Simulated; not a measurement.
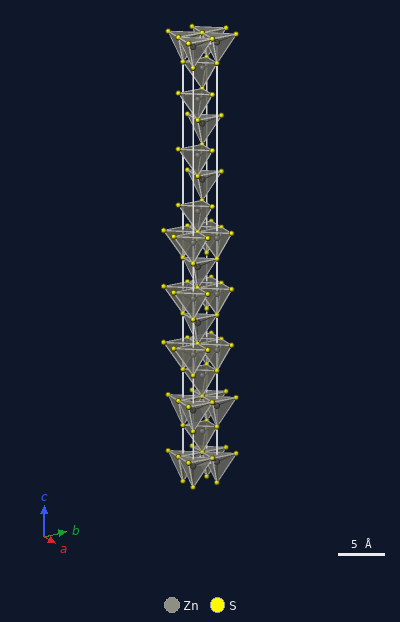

Figure 1. The input geometry (polyhedral view of the cell 3 times as large as that of the calculation, set on its symmetry axes, seen slightly off an axis; polyhedra are completed across the faces of the cell).

## Field-gradient calculation, with input and output: ZnS

System: ZnS (R3m, 10 atoms in the cell).
Method: DFT, r2SCAN, plane-wave PAW, default files, scalar-relativistic, no spin polarisation.

It belongs to a series of runs on one base structure; here: functional r2SCAN at the relaxed positions.

## Input file
```yaml
crystal:
  lattice:
    - [1.915, 1.1056257655, 15.6266633333]
    - [-1.915, 1.1056257655, 15.6266633333]
    - [0.0, -2.211251531, 15.6266633333]
  atoms:
    - { symbol: Zn, position: [4.52638e-05, 4.52638e-05, 4.52638e-05] }
    - { symbol: Zn, position: [0.7333253583, 0.7333253583, 0.7333253583] }
    - { symbol: Zn, position: [0.4666101824, 0.4666101824, 0.4666101824] }
    - { symbol: Zn, position: [0.86664951, 0.86664951, 0.86664951] }
    - { symbol: Zn, position: [0.6000135236, 0.6000135236, 0.6000135236] }
    - { symbol: S, position: [0.0500670489, 0.0500670489, 0.0500670489] }
    - { symbol: S, position: [0.7832871681, 0.7832871681, 0.7832871681] }
    - { symbol: S, position: [0.5166382013, 0.5166382013, 0.5166382013] }
    - { symbol: S, position: [0.9166693058, 0.9166693058, 0.9166693058] }
    - { symbol: S, position: [0.6500344378, 0.6500344378, 0.6500344378] }
kpoints:
  mp_grid: { grid: [8, 8, 8] }
scf:
  occupations: { method: fermi_dirac, width: 0.01 }
hamiltonian:
  xc: r2scan
  pseudopotentials: { kind: paw }
output:
  forces: true
  stress: true
  populations: true
  efg:
    quadrupole_moments_barn: { Zn: 0.122, S: -0.0694 }
    contact_densities: true
```

Command:
```bash
dft run input.yaml --threads 1 --pin off --max-ram 3072MiB --backend cpu --events-out ev --progress --plain --runs-dir out
```

## Log
```
basis.fft_grid_basis auto: the FFT boxes are laid along the combinations [[1, 0, -1], [0, 1, -1], [0, 0, 1]] of the cell's own vectors, 3.830, 3.830 and 15.782 Å long. The dense box has 30×30×120 points. Along the cell's own vectors, as sized, it would have 120×120×120, 16.00 times as many. Of the 6 symmetry operations that the crystal satisfies within crystal.symmetry.tolerance (time reversal apart; of a slab, those that keep its plane) the dense box along the cell's own vectors carries 6, and the one as laid loses 4 of those. basis.fft_grid_basis: typed keeps the cell's own vectors: state it where this run's energies or levels are differenced outside the engine with another run's, or held beside a run that keeps those vectors.
Engine: dft, aarch64-unknown-linux-gnu
Pseudopotentials: kind: paw
Pseudopotential: Zn, paw, valence charge 12, recommended cutoff 500 eV (meta_gga), Zn.paw
Pseudopotential: S, paw, valence charge 6, recommended cutoff 500 eV (meta_gga), S.paw
Functional definition: r2SCAN
  parameter k0 = 0.174
  parameter k1 = 0.065
  parameter a1 = 4.9479
  exchange = r2scan_x(k0 = k0, k1 = k1, a1 = a1)
  correlation = r2scan_c
Crystal: 10 atoms, lattice volume = 198.516 Å³
Basis set: ecut = 500 eV, 4977 PW (Γ), FFT grids on a1−a3, a2−a3, a3, exchange–correlation on 120×120×480 points (64 copies of the dense FFT grid, shifted against one another)
Bands: 55, of which v1, the nominal top of the filled ones, is band 45 counted from 1 (44 counted from 0)
Symmetry: 6 space group operations
Space group: R3m (ITA 160), of the structure as read, at distance tolerance 5.8e-5 Å
k-points: 65 of 512 (time reversal used)
Non-local potential: Zn, projectors of the file, l = 0: 2, l = 1: 2, l = 2: 3, l = 3: 1
Non-local potential: S, projectors of the file, l = 0: 2, l = 1: 2, l = 2: 2
PAW form: soft (Blöchl's): semilocal exchange-correlation on the pseudo side does not see the compensation charge
PAW frozen core: Zn, regenerated for the run's functional (the file was generated under x = pbe(κ = 0.804, μ = 0.2195149727645171), c = pbe(β = 0.06672455060314922))
PAW frozen core: S, regenerated for the run's functional (the file was generated under x = pbe(κ = 0.804, μ = 0.2195149727645171), c = pbe(β = 0.06672455060314922))
PAW one-centre angular grid: Zn, 590 points (default); XC on 261 of its mesh's 2673 points in the sphere
PAW one-centre angular grid: S, 302 points (default); XC on 160 Gauss nodes
Initial density: superposition of atomic densities (neutral atoms: chi_scale 0, normalization atom), corrected by the library's trained network
Initial wavefunctions: pseudopotential atomic-orbital guess
Functional: x = r2scan, c = r2scan; τ floored in thin density (d = 2e-4 eV/Å³)
SCF iter   1: F=—  HF=-21167.235037 eV  |F-HF|=—  |Δ(HF+E_count)|=         —  Δρ=1.54e-2  dr2=2.32e-1  dr2_τ=3.17e-2  ethr=1.77e-3  ⟨swp⟩=9.9  Hψ=17765  notcnv=0  defer=11
preconditioner: auto → Resta (q_TF=auto, 2.391 Å⁻¹)  ε∞=5.8  [insulator: Δε(μ)=2.692 eV  Ē_g=11.394 eV  σ=0.010 eV  W_gap=1.00  n_scr=52 (ndim 8)  ℏωp=25.0 eV  f_vac=0.038  D(μ)=0.00/eV (n_scr^D=0)  ε∞_Penn≈5.8]
SCF iter   2: F=—  HF=-21167.231068 eV  |F-HF|=—  |Δ(HF+E_count)|=   3.97e-3  Δρ=2.39e-3  dr2=6.99e-3  dr2_τ=1.33e-3  ethr=2.58e-4  ⟨swp⟩=2.8  Hψ=7396  notcnv=0  defer=247
SCF iter   3: F=—  HF=-21167.223221 eV  |F-HF|=—  |Δ(HF+E_count)|=   7.85e-3  Δρ=3.26e-3  dr2=9.84e-3  dr2_τ=7.29e-5  ethr=7.77e-6  ⟨swp⟩=2.7  Hψ=6573  notcnv=0  defer=247
SCF iter   4: F=—  HF=-21167.222453 eV  |F-HF|=—  |Δ(HF+E_count)|=   7.69e-4  Δρ=6.93e-4  dr2=5.16e-4  dr2_τ=2.03e-5  ethr=7.77e-6  ⟨swp⟩=3.0  Hψ=6259  notcnv=0  defer=247
SCF iter   5: F=—  HF=-21167.222531 eV  |F-HF|=—  |Δ(HF+E_count)|=   7.85e-5  Δρ=1.62e-4  dr2=4.14e-5  dr2_τ=1.18e-6  ethr=5.73e-7  ⟨swp⟩=2.2  Hψ=6266  notcnv=0  defer=247
SCF iter   6: F=—  HF=-21167.222388 eV  |F-HF|=—  |Δ(HF+E_count)|=   1.43e-4  Δρ=4.92e-5  dr2=3.16e-6  dr2_τ=1.66e-8  ethr=4.60e-8  ⟨swp⟩=2.0  Hψ=6253  notcnv=0  defer=247
SCF iter   7: F=—  HF=-21167.222390 eV  |F-HF|=—  |Δ(HF+E_count)|=   1.51e-6  Δρ=3.10e-5  dr2=1.09e-6  dr2_τ=1.09e-8  ethr=3.51e-9  ⟨swp⟩=2.0  Hψ=5928  notcnv=0  defer=247
SCF iter   8: F=-21167.222389 eV  HF=-21167.222389 eV  |F-HF|=2.34e-8  |Δ(HF+E_count)|=   6.98e-7  Δρ=6.81e-6  dr2=7.68e-8  dr2_τ=1.62e-9  ethr=1.11e-10  ⟨swp⟩=10.0  Hψ=19278  notcnv=0
SCF 1 converged in 8 iterations: F = -21167.222389 eV  dr2 = 7.68e-8
  greatest PAW one-centre occupation: 0.983 electrons in one spin orbital (limit 2), on the Zn atom at site 3 (counted from 0), in its partial waves of l = 2
SCF converged after 8 iterations
Free energy (F): -21167.222389 eV
Harris-Foulkes:  -21167.222389 eV  (|F-HF|=2.34e-8)
Internal energy: -21167.222389 eV  (E = F + TS)
E sigma→0 (E₀):  -21167.222389 eV
Fermi energy:    6.797615 eV
--- Per-component energies (eV) ---
  E_band       = -18.085161
  E_kinetic    = 1186.058509
  E_local      = -10266.050447  (includes V_loc(G=0)·N_el)
  E_nonlocal   = 3233.834722
  E_hartree    = 4306.545152
  E_xc         = -1077.889995
  E_vxc        = -739.651047  (∫ρ·V_xc dr)
  E_paw        = -12300.630516  (= ΣΔE_a)
  E_vpaw       = -2081.965169  (= ΣTr[D̂ρ^β])
  E_aug_tail   = -0.000341  (compensation charges beyond the density's cutoff)
  E_vtau       = 36.592266  (kinetic-family band-sum trace: ∫τ·v_τ [+ j·A + Jᵃ·Aᵃ] dr)
  E_ewald      = -6247.627546
  E_core_change = -1.461927  (= ΣΔE_core)
  E_smearing   = -0.000000  (= −TS)
  E_closure    = -0.000000  (closes the sum)
  Σ components = -21167.222389   (vs F -21167.222389, Δ=0.00e0)
--- Forces (eV/Å), atoms counted from 1 ---
  atom   1  Zn     0.00000000     0.00000000    -0.00511812
  atom   2  Zn    -0.00000000    -0.00000000    -0.00260209
  atom   3  Zn    -0.00000000    -0.00000000    -0.00747415
  atom   4  Zn     0.00000000     0.00000000    -0.00533037
  atom   5  Zn    -0.00000000    -0.00000000    -0.00540805
  atom   6  S      0.00000000     0.00000000     0.01211984
  atom   7  S      0.00000000     0.00000000    -0.00249805
  atom   8  S     -0.00000000    -0.00000000     0.00667685
  atom   9  S      0.00000000     0.00000000     0.00523916
  atom  10  S     -0.00000000    -0.00000000     0.00433645
  max |Σ_I F_I| component: 5.85e-5 eV/Å
--- Stress (GPa, compression-positive) ---
       -1.184371       0.000000       0.000000
        0.000000      -1.184371       0.000000
        0.000000       0.000000      -0.731639
  P = ⅓ Tr σ = -1.0335 GPa (-10.335 kbar)
--- PAW observables at the nuclei: V_zz in 10²¹ V/m², potentials from the cell's mean, atoms counted from 1 ---
  atom   1  Zn V_zz =    -0.051902   η = 0.0000   by run symmetry: allowed   C_q = -0.1531 MHz
            electrostatic potential = -3942.232296 V   contact ρ = 166447.542010 e/Å³
  atom   2  Zn V_zz =    +0.060189   η = 0.0000   by run symmetry: allowed   C_q = +0.1776 MHz
            electrostatic potential = -3942.232286 V   contact ρ = 166447.627106 e/Å³
  atom   3  Zn V_zz =    -0.061460   η = 0.0000   by run symmetry: allowed   C_q = -0.1813 MHz
            electrostatic potential = -3942.217778 V   contact ρ = 166447.678782 e/Å³
  atom   4  Zn V_zz =    -0.027273   η = 0.0000   by run symmetry: allowed   C_q = -0.0805 MHz
            electrostatic potential = -3942.226651 V   contact ρ = 166447.522407 e/Å³
  atom   5  Zn V_zz =    -0.029329   η = 0.0000   by run symmetry: allowed   C_q = -0.0865 MHz
            electrostatic potential = -3942.229175 V   contact ρ = 166447.528136 e/Å³
  atom   6  S  V_zz =    +0.098713   η = 0.0000   by run symmetry: allowed   C_q = -0.1656 MHz
            electrostatic potential = -1632.472094 V   contact ρ = 19735.071439 e/Å³
  atom   7  S  V_zz =    -0.028464   η = 0.0000   by run symmetry: allowed   C_q = +0.0478 MHz
            electrostatic potential = -1632.452909 V   contact ρ = 19735.072477 e/Å³
  atom   8  S  V_zz =    +0.153538   η = 0.0000   by run symmetry: allowed   C_q = -0.2576 MHz
            electrostatic potential = -1632.468856 V   contact ρ = 19735.062430 e/Å³
  atom   9  S  V_zz =    +0.158700   η = 0.0000   by run symmetry: allowed   C_q = -0.2663 MHz
            electrostatic potential = -1632.470025 V   contact ρ = 19735.058179 e/Å³
  atom  10  S  V_zz =    +0.160663   η = 0.0000   by run symmetry: allowed   C_q = -0.2696 MHz
            electrostatic potential = -1632.472985 V   contact ρ = 19735.055282 e/Å³
--- Band table (eV; the first three rows and the last of 65) ---
  k-point 0: bands = ["-8.2098", "-7.9197", "-7.9157", "-7.3724", "-7.3660", "-1.0369", "-1.0270", "-1.0270", "-1.0244", "-1.0182", "-0.9985", "-0.9985", "-0.9896", "-0.9896", "-0.9430", "-0.9430", "-0.9365", "-0.9365", "-0.6842", "-0.6802", "-0.5408", "-0.5408", "-0.5230", "-0.5230", "-0.5088", "-0.5088", "-0.4829", "-0.4829", "-0.4728", "-0.4728", "0.7753", "0.7807", "3.2886", "3.2983", "4.6063", "4.6063", "4.6115", "4.6115", "5.0980", "5.0980", "5.1045", "5.1045", "5.3899", "5.4356", "5.4356", "8.1447", "9.0804", "9.1672", "9.3914", "9.4911", "12.2119", "12.2119", "12.3328", "12.3719", "12.4533"]
  k-point 1: bands = ["-8.1039", "-7.8451", "-7.8032", "-7.3211", "-7.2896", "-1.0428", "-1.0313", "-1.0243", "-1.0084", "-1.0054", "-0.9741", "-0.9722", "-0.9660", "-0.9648", "-0.9338", "-0.9239", "-0.9129", "-0.9064", "-0.7125", "-0.6599", "-0.5508", "-0.5427", "-0.5295", "-0.5233", "-0.5077", "-0.5075", "-0.4789", "-0.4689", "-0.4555", "-0.4397", "0.7909", "0.9492", "3.0403", "3.2481", "3.8393", "3.9362", "4.3605", "4.3907", "4.4965", "4.6067", "4.6737", "4.8976", "4.9517", "5.2533", "5.3047", "8.8982", "9.7416", "9.8319", "9.9683", "10.0749", "11.5592", "11.6795", "11.8401", "12.4222", "12.5094"]
  k-point 2: bands = ["-7.8208", "-7.6137", "-7.5474", "-7.1759", "-7.1296", "-1.0509", "-1.0255", "-1.0120", "-0.9685", "-0.9586", "-0.9486", "-0.9168", "-0.9084", "-0.9073", "-0.8678", "-0.8609", "-0.8373", "-0.8309", "-0.7195", "-0.6355", "-0.5613", "-0.5368", "-0.5346", "-0.5157", "-0.5012", "-0.4983", "-0.4689", "-0.4591", "-0.3985", "-0.3540", "0.9230", "1.1487", "2.1863", "2.4428", "2.6376", "2.8895", "3.2214", "3.8659", "3.9027", "3.9953", "4.2618", "4.4938", "4.5619", "4.8497", "4.9843", "9.7102", "9.8644", "9.9752", "10.2175", "10.4409", "11.2555", "11.6795", "11.8834", "12.0893", "12.6732"]
  k-point 64: bands = ["-8.1347", "-8.1292", "-7.6307", "-7.6258", "-7.2631", "-1.0414", "-1.0314", "-1.0249", "-1.0249", "-1.0093", "-1.0093", "-0.9691", "-0.9691", "-0.9623", "-0.9623", "-0.9365", "-0.9310", "-0.9290", "-0.9290", "-0.5398", "-0.5398", "-0.5273", "-0.5273", "-0.5018", "-0.5018", "-0.4886", "-0.4886", "-0.4709", "-0.4709", "-0.3102", "0.0741", "1.9333", "1.9398", "4.5294", "4.5294", "4.6354", "4.6531", "4.8201", "4.8201", "4.8254", "4.8254", "5.3371", "5.3371", "5.3436", "5.3436", "8.7325", "8.7988", "9.0232", "9.3232", "9.4245", "12.2348", "12.2613", "12.2613", "12.3094", "12.3237"]
--- Löwdin populations: 10 sites ---
  site symbol       q [e]
     0     Zn     10.6927
     1     Zn     10.6928
     2     Zn     10.6946
     3     Zn     10.6925
     4     Zn     10.6926
     5      S      7.1178
     6      S      7.1171
     7      S      7.1203
     8      S      7.1196
     9      S      7.1199
  spilling = 0.010446 (of n_electrons = 90.000000)
```

## File populations.tsv
```
# site	symbol	l	j	q
# orbitals = lowdin
# n_electrons = 90.000000
# spilling = 0.010446
0	Zn	0_4S	-	0.714756
0	Zn	2_3D	-	9.977951
1	Zn	0_4S	-	0.715144
1	Zn	2_3D	-	9.977702
2	Zn	0_4S	-	0.716668
2	Zn	2_3D	-	9.977940
3	Zn	0_4S	-	0.714608
3	Zn	2_3D	-	9.977940
4	Zn	0_4S	-	0.714623
4	Zn	2_3D	-	9.977948
5	S	0_3S	-	1.850321
5	S	1_3P	-	5.267445
6	S	0_3S	-	1.850248
6	S	1_3P	-	5.266813
7	S	0_3S	-	1.850594
7	S	1_3P	-	5.269745
8	S	0_3S	-	1.850454
8	S	1_3P	-	5.269137
9	S	0_3S	-	1.850464
9	S	1_3P	-	5.269393
```

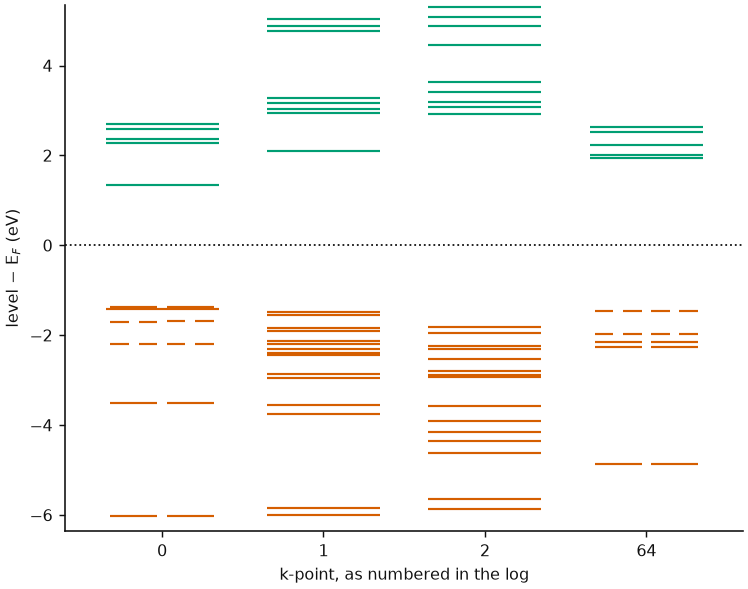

Figure 2. Kohn–Sham levels near the Fermi level (dotted) at the few k-points that the log prints; levels within 0.02 eV of each other stand side by side. Among these points the highest filled and lowest empty levels are 2.71 eV apart, which is the gap on the mesh.

## Summary

| quantity | value |
| --- | --- |
| outcome | converged |
| space group (tolerance 0.01 Å) | R3m (160) |
| electrons treated | 90 |
| free energy | −21167.2224 eV |
| Fermi energy | 6.798 eV |
| gap on the k-point mesh | 2.71 eV |
| pressure | −1.03 GPa |
| field gradient V_zz (10²¹ V/m²) | Zn −0.0519, Zn 0.0602, Zn −0.0615, Zn −0.0273, Zn −0.0293, S 0.0987, S −0.0285, S 0.15 (the first 8 of 10 sites) |
| largest force (length of the vector) | 0.012 eV/Å |
| hardware | 1 thread of Arm Neoverse N1, 54 GiB of memory available, shared host |
| wall time | 6.1 min |
| peak memory | 1.2 GiB |
